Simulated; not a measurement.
# Bands by layer and vacuum level of the (110) face of fcc Ca (8-atom slab), part 2 of 3

Wanted: the bands by layer, the work function or ionisation potential, and valence spectra of the (110) face of fcc Ca (8-atom slab).

DFT, PBE, plane-wave PAW, default files, scalar-relativistic.

So far, work function, upper face (eV): step 3 (relaxation) 2.80.

## 4. Layer-resolved bands, DOS and potential

The main run: bands along the zone's path, each state's share in the top and middle regions, the DOS and the planar potential.

input.yaml

```yaml
crystal:
  lattice:
    - [5.5884, 0.0, 0.0]
    - [0.0, 3.951595536, 0.0]
    - [0.0, 0.0, 29.8305843759]
  atoms:
    - { symbol: Ca, position: [1.0, 0.0, 0.7247699088] }
    - { symbol: Ca, position: [0.5, 0.5, 0.6620706529] }
    - { symbol: Ca, position: [1.0, 0.0, 0.5983262352] }
    - { symbol: Ca, position: [0.5, 0.5, 0.533116981] }
    - { symbol: Ca, position: [1.0, 0.0, 0.466883019] }
    - { symbol: Ca, position: [0.5, 0.5, 0.4016737648] }
    - { symbol: Ca, position: [1.0, 0.0, 0.3379293471] }
    - { symbol: Ca, position: [0.5, 0.5, 0.2752300912] }
kpoints:
  mp_grid: { grid: [8, 10, 1] }
scf:
  occupations: { method: fermi_dirac, width: 0.05 }
  n_extra_bands: 20
hamiltonian:
  xc: pbe
  pseudopotentials: { kind: paw }
output:
  forces: true
  write_potential: true
  volumetric_format: []
  efg: { contact_densities: true }
  dos:
    projected: true
    de: 0.05
    e_range: [-30, 12]
    method: { smearing: { sigma: 0.15, scheme: gaussian } }
  eigenstates:
    kpoints:
      - [0.5, 0.0, 0.0]
      - [0.45, 0.0, 0.0]
      - [0.4, 0.0, 0.0]
      - [0.35, 0.0, 0.0]
      - [0.3, 0.0, 0.0]
      - [0.25, 0.0, 0.0]
      # [... 40 more points ...]
      - [0.5, 0.07142857, 0.0]
      - [0.5, 0.03571429, 0.0]
    e_range: [-8.0, 4.0]
    unfold:
      supercell_matrix: [[1, 0, 0], [0, 1, 0], [0, 0, 1]]
      layers:
        axis: 3
        edges: [0.14114, 0.369801, 0.405428, 0.594572, 0.630198, 0.858859]
```

Launch:

```sh
$ dft run input.yaml --threads 4 --pin off --max-ram 12288MiB --backend cpu --events-out ev --progress --plain --runs-dir out
```

Numbers of over 12 decimals in the logs are rounded to 6 here.

Output:

```text
[...]
Crystal: 8 atoms, lattice volume = 658.752 Å³
Basis set: ecut = 420 eV, 12941 PW (Γ), exchange–correlation on 80×54×400 points (8 copies of the dense FFT grid, shifted against one another)
Bands: 60, of which v1, the nominal top of the filled ones, is band 40 counted from 1 (39 counted from 0)
Symmetry: 8 space group operations
[...]
k-points: 30 of 80
[...]
SCF iter   1: F=—  HF=-14533.494753 eV  |F-HF|=—  |Δ(HF+E_count)|=         —  Δρ=2.13e-3  dr2=1.85e0  ethr=1.77e-3  ⟨swp⟩=14.8  Hψ=11540  notcnv=0  defer=35
[...]
SCF iter   8: F=-14533.443232 eV  HF=-14533.443232 eV  |F-HF|=4.64e-8  |Δ(HF+E_count)|=   4.69e-9  Δρ=2.18e-6  dr2=8.85e-8  ethr=1.25e-10  ⟨swp⟩=25.5  Hψ=13731  notcnv=0
SCF 1 converged in 8 iterations: F = -14533.443232 eV  dr2 = 8.85e-8
[...]
SCF converged after 8 iterations
Free energy (F): -14533.443232 eV
[...]
Internal energy: -14533.344689 eV  (E = F + TS)
E sigma→0 (E₀):  -14533.393961 eV
Entropy (-TS):   -0.098543 eV (-12.318 meV/atom)
Fermi energy:    1.257756 eV
[...]
--- Forces (eV/Å), atoms counted from 1 ---
  atom   1  Ca     0.00000000     0.00000000     0.02342306
  atom   2  Ca     0.00000000     0.00000000    -0.00110272
  atom   3  Ca    -0.00000000     0.00000000    -0.02293864
  atom   4  Ca     0.00000000     0.00000000    -0.04452408
  atom   5  Ca     0.00000000     0.00000000     0.04452408
  atom   6  Ca    -0.00000000     0.00000000     0.02293864
  atom   7  Ca     0.00000000     0.00000000     0.00110272
  atom   8  Ca     0.00000000     0.00000000    -0.02342306
  max |Σ_I F_I| component: 3.47e-18 eV/Å
[...]
atom   1  Ca V_zz =    -1.435937   η = 0.9326   by run symmetry: allowed
            electrostatic potential = -2204.960501 V   contact ρ = 41263.163608 e/Å³
  atom   2  Ca V_zz =    +1.062040   η = 0.3761   by run symmetry: allowed
            electrostatic potential = -2205.681182 V   contact ρ = 41260.846794 e/Å³
  atom   3  Ca V_zz =    -0.192936   η = 0.7828   by run symmetry: allowed
            electrostatic potential = -2205.739774 V   contact ρ = 41260.815946 e/Å³
  atom   4  Ca V_zz =    -0.377592   η = 0.8256   by run symmetry: allowed
            electrostatic potential = -2205.676024 V   contact ρ = 41260.857790 e/Å³
  atom   5  Ca V_zz =    -0.377592   η = 0.8256   by run symmetry: allowed
            electrostatic potential = -2205.676024 V   contact ρ = 41260.857790 e/Å³
  atom   6  Ca V_zz =    -0.192936   η = 0.7828   by run symmetry: allowed
            electrostatic potential = -2205.739774 V   contact ρ = 41260.815946 e/Å³
  atom   7  Ca V_zz =    +1.062040   η = 0.3761   by run symmetry: allowed
            electrostatic potential = -2205.681182 V   contact ρ = 41260.846794 e/Å³
  atom   8  Ca V_zz =    -1.435937   η = 0.9326   by run symmetry: allowed
            electrostatic potential = -2204.960501 V   contact ρ = 41263.163608 e/Å³
--- Band table (eV; the first three rows and the last of 30) ---
  k-point 0: bands = [... 36 lower, 0.0684, 0.8527, 0.9184, 1.1686, 1.5056, 1.6118, 1.8403, 1.9641, ... 16 higher]
  k-point 1: bands = [... 36 lower, 0.1557, 0.9333, 0.9922, 1.2278, 1.5669, 1.6520, 1.8592, 1.9392, ... 16 higher]
  k-point 2: bands = [... 36 lower, 0.3969, 1.1198, 1.1992, 1.3576, 1.7071, 1.7188, 1.8490, 1.8840, ... 16 higher]
  k-point 29: bands = [... 36 lower, 1.0329, 1.0329, 1.0969, 1.0969, 1.2666, 1.2666, 1.2985, 1.2985, ... 16 higher]
```

Run time: 31 s. Hardware: 4 threads of Intel Xeon 6975P-C (Granite Rapids), shared host; peak memory 2 GiB; 2 min of CPU time.

Numbers from this step:

| Property | Result |
| --- | --- |
| free energy | -14533.4432 eV |
| energy at zero smearing | -14533.3940 eV |
| smearing term TS | 0.09854 eV |
| Fermi energy | 1.258 eV |
| share of occupied states in no projected shell | 0.0625 of the occupied states in the window |
| DOS at the Fermi level | 11.49 states/eV/cell |
| work function, upper face | 2.817 eV |
| work function, lower face | 2.817 eV |

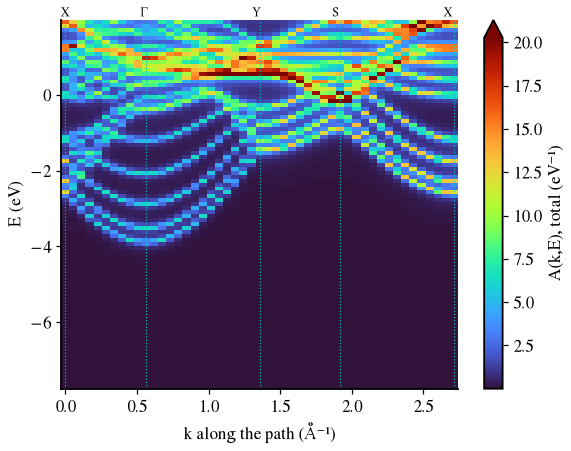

A(k,E), total over k along the path and E. Zero: Fermi level.

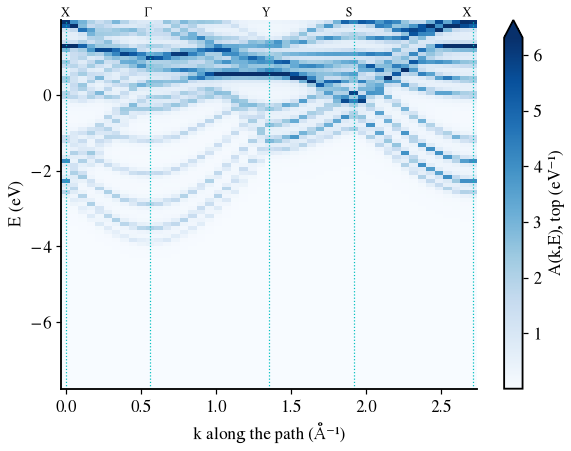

A(k,E), top over k along the path and E. Zero: Fermi level.

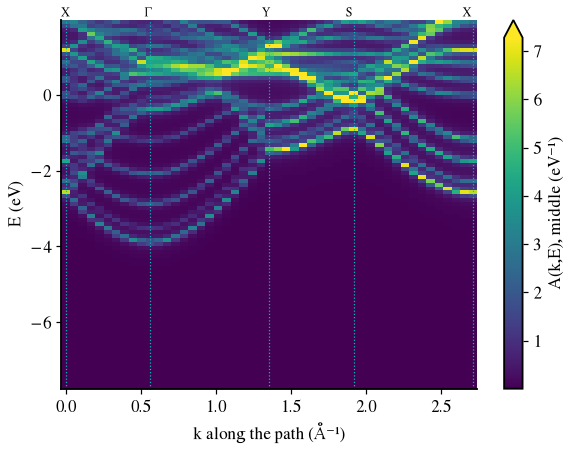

A(k,E), middle over k along the path and E. Zero: Fermi level.

Peaks of A(k,E) at the labelled points: for each region the eleven nearest the zero at most, each over 6 % of that point's highest, and the highest may be left out; weight and spread sum the levels within three half widths or 0.3 eV, so near peaks share levels. Peaks of the spectral function, the first 40 of 122 rows:

| point | weight on | E (eV) | A (1/eV) | weight near the peak | rms spread of levels (eV) |
| --- | --- | --- | --- | --- | --- |
| X | total | -2.26 | 12.87 | 2 | 0 |
| X | total | -1.74 | 12.8 | 2 | 0 |
| X | total | -1.16 | 12.84 | 2 | 0 |
| X | total | -0.02 | 12.7 | 2 | 0 |
| X | total | 0.4 | 12.99 | 2 | 0 |
| X | total | 0.84 | 13.39 | 2 | 0 |
| X | total | 1.18 | 15.34 | 4 | 0.057 |
| X | total | 1.3 | 15.04 | 4 | 0.057 |
| X | total | 1.86 | 16.48 | 8 | 0.115 |
| X | total | 1.94 | 17.96 | 10 | 0.12 |
| X | top | -2.58 | 1.947 | 0.295 | 0 |
| X | top | -2.26 | 3.961 | 0.623 | 0 |
| X | top | -1.74 | 4.007 | 0.629 | 0 |
| X | top | -1.16 | 2.973 | 0.461 | 0 |
| X | top | -0.02 | 3.71 | 0.583 | 0 |
| X | top | 0.4 | 4.392 | 0.681 | 0 |
| X | top | 0.84 | 3.81 | 0.569 | 0 |
| X | top | 1.3 | 6.479 | 1.217 | 0.046 |
| X | top | 1.86 | 6.868 | 2.547 | 0.113 |
| X | top | 1.94 | 6.808 | 2.685 | 0.118 |
| X | middle | -2.58 | 6.788 | 1.086 | 0 |
| X | middle | -2.26 | 2.522 | 0.372 | 0 |
| X | middle | -1.74 | 4.266 | 0.667 | 0 |
| X | middle | -1.16 | 5.08 | 0.794 | 0 |
| X | middle | -0.02 | 3.29 | 0.516 | 0 |
| X | middle | 0.4 | 3.458 | 0.53 | 0 |
| X | middle | 0.84 | 4.03 | 0.6 | 0 |
| X | middle | 1.18 | 7.18 | 1.113 | 0.012 |
| X | middle | 1.96 | 3.279 | 3.22 | 0.083 |
| Γ | total | -1.18 | 6.304 | 1 | 0 |
| Γ | total | -0.36 | 9.394 | 3 | 0.136 |
| Γ | total | -0.08 | 6.986 | 2 | 0.125 |
| Γ | total | 0.26 | 8.163 | 2 | 0.053 |
| Γ | total | 0.36 | 8.34 | 3 | 0.14 |
| Γ | total | 0.58 | 9.135 | 5 | 0.16 |
| Γ | total | 0.72 | 15.47 | 6 | 0.137 |
| Γ | total | 0.82 | 11.7 | 8 | 0.156 |
| Γ | total | 1.02 | 19.33 | 7 | 0.167 |
| Γ | total | 1.3 | 7.632 | 4 | 0.226 |
| Γ | total | 1.58 | 7.42 | 3 | 0.194 |

The DOS has structure finer than the step of the table below, so its rows give means over 2 eV, whole bins alone (the curve runs from -25.8 to 1.73 eV). Peaks (eV: height): total -23.8: 41.0, -23.1: 119, 0.7: 21.3; Ca 3d* 0.7: 20.9; Ca 4s -1.1: 5.09; Ca 4p -1.9: 0.0339; Ca 3p -23.8: 41.0, -23.1: 118.

* holds the states left over by the projection beside any projected weight of its own. The DOS by E, zero at the Fermi level; means over each step; values in states/eV/cell:

| E (eV) | total | Ca 3d* | Ca 4s | Ca 4p | Ca 3p |
| --- | --- | --- | --- | --- | --- |
| -24 | 17.6 | 0 | 0.0284 | 0 | 17.5 |
| -22 | 6.43 | 0 | 0.00874 | 0 | 6.42 |
| -20 | 0 | 0 | 0 | 0 | 0 |
| -18 | 0 | 0 | 0 | 0 | 0 |
| -16 | 0 | 0 | 0 | 0 | 0 |
| -14 | 0 | 0 | 0 | 0 | 0 |
| -12 | 0 | 0 | 0 | 0 | 0 |
| -10 | 0 | 0 | 0 | 0 | 0 |
| -8 | 0 | 0 | 0 | 0 | 0 |
| -6 | 0 | 0 | 0 | 0 | 0 |
| -4 | 0.594 | 0.00431 | 0.586 | 0.00333 | 0 |
| -2 | 3.72 | 0.294 | 3.40 | 0.0252 | 0 |
| 0 | 11.9 | 9.44 | 2.40 | 0.00681 | 0 |

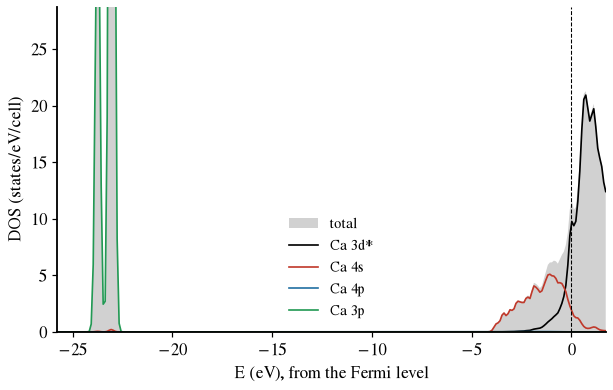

DOS, plotted against E. The peaks of deep states run off the scale.

Simulated valence spectra by photon energy, shown to 13 eV, since a deeper line would dwarf them at some energies; the 100 % can be that line's tail at the edge; this run's widths, added to any smearing of the DOS itself: Gaussian 0.2 eV, Lorentzian 0.2 eV plus 0.05 an eV of depth. Intensity against binding energy, zero at the Fermi level; values in % of the maximum within 13 eV:

| binding energy (eV) | 21.2 eV | 60 eV | 1486.7 eV | 5414.7 eV | 9251.7 eV |
| --- | --- | --- | --- | --- | --- |
| -1 | 1.97 | 2.05 | 4.61 | 3.06 | 2.80 |
| 0 | 74.3 | 74.1 | 42.5 | 34.5 | 33.9 |
| 1 | 31.1 | 32.8 | 99.8 | 99.8 | 99.8 |
| 2 | 8.75 | 10.3 | 71.1 | 71.8 | 71.8 |
| 3 | 3.01 | 3.55 | 41.1 | 41.5 | 41.5 |
| 4 | 0.703 | 0.820 | 11.3 | 9.73 | 9.45 |
| 5 | 0.254 | 0.363 | 5.15 | 2.65 | 2.21 |
| 6 | 0.153 | 0.264 | 4.81 | 1.95 | 1.45 |
| 7 | 0.105 | 0.224 | 5.03 | 1.79 | 1.22 |
| 8 | 0.0764 | 0.209 | 5.50 | 1.81 | 1.17 |
| 9 | 0.0584 | 0.208 | 6.17 | 1.94 | 1.20 |
| 10 | 0.0462 | 0.217 | 7.05 | 2.15 | 1.29 |
| 11 | 0.0375 | 0.235 | 8.17 | 2.45 | 1.45 |
| 12 | - | 0.263 | 9.63 | 2.85 | 1.66 |

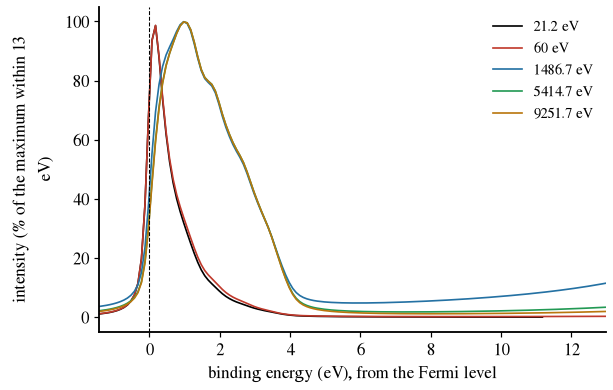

Intensity, plotted against binding energy.

Maxima picked by a test of local sharpness, so broad peaks and shoulders can be missing; peaks within 0.45 eV of a curve's cut are left out. Valence peaks, by row:

| photon energy (eV) | binding energy (eV) | height (% of the maximum within 13 eV) | main shell | its share (%) |
| --- | --- | --- | --- | --- |
| 21.2 | 0.15 | 100 | Ca 3d* | 97.12 |
| 60 | 23.7 | 57.25 | Ca 3p | 99.94 |
| 60 | 0.15 | 100 | Ca 3d* | 95.51 |
| 1487 | 23.15 | 2140 | Ca 3p | 99.97 |
| 1487 | 1 | 100 | Ca 4s | 94.66 |
| 5415 | 23.15 | 629.9 | Ca 3p | 99.89 |
| 5415 | 1 | 100 | Ca 4s | 99.07 |
| 9252 | 23.15 | 357 | Ca 3p | 99.8 |
| 9252 | 1 | 100 | Ca 4s | 99.52 |

The planar mean, electrostatic potential oscillates, so the rows of the table below give means over windows of 1.94 Å about each position, cut where the curve ends. Its maxima inside the range that stand out by 2 % of the span (Å: eV): 9.1: -1.46, 11.0: -1.10, 13.0: -0.972, 14.9: -0.861, 16.9: -0.972, 18.8: -1.10, 20.7: -1.46. Its minima: 8.2: -5.07, 10.1: -4.74, 11.9: -4.79, 13.9: -4.76, 16.0: -4.76, 17.9: -4.79, 19.7: -4.74, 21.6: -5.07.

From the Fermi level. Planar mean, electrostatic potential against z; means over each step:

| z (Å) | planar mean, electrostatic potential (eV) |
| --- | --- |
| 0.97 | 2.82 |
| 2.91 | 2.82 |
| 4.85 | 2.76 |
| 6.79 | 1.09 |
| 8.73 | -3.23 |
| 10.67 | -2.96 |
| 12.61 | -2.87 |
| 14.55 | -2.79 |
| 16.49 | -2.86 |
| 18.43 | -2.96 |
| 20.37 | -3.18 |
| 22.31 | -1.49 |
| 24.25 | 2.59 |
| 26.19 | 2.81 |
| 28.13 | 2.82 |

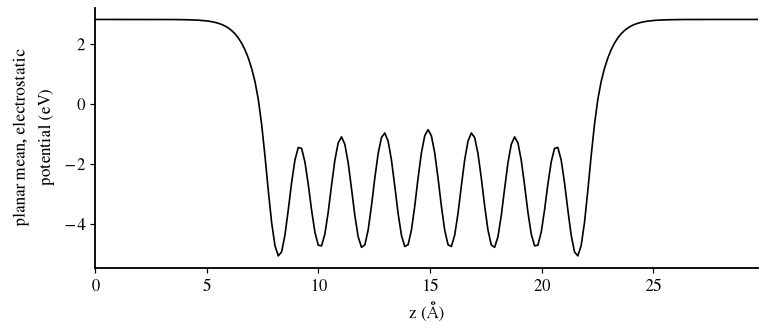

Planar mean, electrostatic potential, plotted against z.

Window up to 1.7 eV. Shell moments, by row:

| element | shell | occupied states an atom | centre of occupied part (eV) | rms width of occupied part (eV) | centre up to the window's top (eV) | rms width up to the window's top (eV) |
| --- | --- | --- | --- | --- | --- | --- |
| Ca | 4s | 1.5 | -1.71 | 1.947 | -1.531 | 1.966 |
| Ca | 3p | 5.99 | -23.22 | 0.3247 | -23.22 | 0.3247 |
| Ca | 3d* | 0.5001 | -0.4886 | 0.5228 | 0.7447 | 0.6612 |

The spectra weight each projected shell by its atomic cross section (Dirac–Hartree–Slater) and angular factor, for linear light with the analyser at 30° from the polarisation. Broadening, on top of any smearing of the DOS itself: a Gaussian of 0.2 eV and a Lorentzian of 0.2 eV plus 0.05 times the binding energy (full widths), Fermi edge at 20 K. Each atom is damped by exp[−depth/(λ cos θ)], θ = 75° from the normal, λ from the universal curve. Curves are cut 10 eV under the photon energy, above any shell that the free atom's threshold puts out of reach, or at the lower edge of the window: 11.2 eV at 21.2 eV, 25.8 eV at 60 eV, 25.8 eV at 1486.7 eV, 25.8 eV at 5414.7 eV and 25.8 eV at 9251.7 eV. A star in tables and legends marks shells that hold the states left over by the projection (6.2 % of the filled ones), a stand-in for orbitals that the files don't project on. Dipole terms alone, which is rough above 3 keV; no background, satellites or final-state effects.

How the area divides among the shells (%):

| shell | 21.2 eV | 60 eV | 1486.7 eV | 5414.7 eV | 9251.7 eV |
| --- | --- | --- | --- | --- | --- |
| Ca 4s | 12.0 | 7.3 | 4.5 | 14.7 | 23.6 |
| Ca 3p | 0.0 | 55.5 | 95.3 | 85.2 | 76.4 |
| Ca 3d* | 88.0 | 37.2 | 0.2 | 0.0 | 0.0 |

Cross sections used, in Mb an electron:

| shell | 21.2 eV | 60 eV | 1486.7 eV | 5414.7 eV | 9251.7 eV |
| --- | --- | --- | --- | --- | --- |
| Ca 4s | 0.084 | 0.036 | 1.7e-4 | 8.7e-6 | 2.2e-6 |
| Ca 3p | - | 0.17 | 0.0011 | 2.0e-5 | 3.2e-6 |
| Ca 3d* | 3.3 | 0.77 | 3.2e-5 | 1.4e-7 | 1.3e-8 |

Regions along c: top from 18.8 to 25.6 Å, middle from 12.1 to 17.7 Å.

States with weight above 0.08 nearest the zero at X of the zone, within the window kept, -3.9 to 2.0 eV (levels that the program groups as degenerate share a row):

| E (eV) | weight, total | weight, top | weight, middle |
| --- | --- | --- | --- |
| -2.27 | 2.00 | 0.62 | 0.37 |
| -1.73 | 2.00 | 0.63 | 0.67 |
| -1.17 | 2.00 | 0.46 | 0.79 |
| -0.01 | 2.00 | 0.58 | 0.52 |
| 0.41 | 2.00 | 0.68 | 0.53 |
| 0.83 | 2.00 | 0.57 | 0.60 |
| 1.18 | 2.00 | 0.25 | 1.10 |
| 1.29 | 2.00 | 0.96 | 0.01 |
| 1.85 | 2.00 | 0.90 | 0.17 |
| 1.95 | 2.00 | 0.81 | 0.27 |

States with weight above 0.08 nearest the zero at Γ of the zone, within the window kept, -3.9 to 2.0 eV (levels that the program groups as degenerate share a row):

| E (eV) | weight, total | weight, top | weight, middle |
| --- | --- | --- | --- |
| -0.41 | 1.00 | 0.21 | 0.49 |
| -0.34 | 1.00 | 0.27 | 0.34 |
| -0.09 | 1.00 | 0.33 | 0.15 |
| 0.25 | 1.00 | 0.29 | 0.24 |
| 0.35 | 1.00 | 0.34 | 0.29 |
| 0.58 | 1.00 | 0.08 | 0.68 |
| 0.71 | 1.00 | 0.27 | 0.24 |
| 0.73 | 1.00 | 0.35 | 0.15 |
| 0.82 | 1.00 | 0.03 | 0.81 |
| 0.94 | 1.00 | 0.22 | 0.46 |

States with weight above 0.08 nearest the zero at Y of the zone, within the window kept, -3.9 to 2.0 eV (levels that the program groups as degenerate share a row):

| E (eV) | weight, total | weight, top | weight, middle |
| --- | --- | --- | --- |
| -1.18 | 2.00 | 0.60 | 0.38 |
| -0.77 | 2.00 | 0.52 | 0.85 |
| -0.34 | 2.00 | 0.58 | 0.60 |
| 0.54 | 2.00 | 0.95 | 0.04 |
| 0.55 | 2.00 | 0.64 | 0.50 |
| 0.66 | 2.00 | 0.34 | 0.81 |
| 0.83 | 2.00 | 0.36 | 1.13 |
| 0.93 | 2.00 | 0.68 | 0.41 |
| 1.05 | 2.00 | 0.28 | 1.00 |
| 1.28 | 2.00 | 0.32 | 1.12 |

States with weight above 0.08 nearest the zero at S of the zone, within the window kept, -3.9 to 2.0 eV (levels that the program groups as degenerate share a row):

| E (eV) | weight, total | weight, top | weight, middle |
| --- | --- | --- | --- |
| -0.90 | 2.00 | 0.31 | 1.07 |
| -0.54 | 2.00 | 0.61 | 0.35 |
| -0.23 | 2.00 | 0.42 | 0.79 |
| -0.16 | 2.00 | 0.43 | 0.72 |
| 0.01 | 2.00 | 0.36 | 1.07 |
| 0.04 | 2.00 | 0.59 | 0.78 |
| 0.40 | 2.00 | 0.65 | 0.57 |
| 0.58 | 2.00 | 0.52 | 0.65 |
| 0.84 | 2.00 | 0.70 | 0.41 |
| 1.11 | 2.00 | 0.64 | 0.57 |

The largest force component on a free atom is 0.023 eV/Å, so the atoms are at rest for these settings too. At the Fermi level the DOS is 11.49 states/eV a cell.

(Part 2 of 3 ends here.)

[Logs are printed without paths, hosts, clocks, repeated set-up lines and the standing remarks that a program may print on its own settings, such as how far it seeks lower states.]

[Hosts, paths, dates, database ids (printed as entryN), source tags and the programs' standing remarks are cut or masked in the printed files.]

[Maps of the electrostatic potential energy from the program leave out the sawtooth potential of an applied field or a dipole correction, so their vacuum need not be flat; work functions include it.]
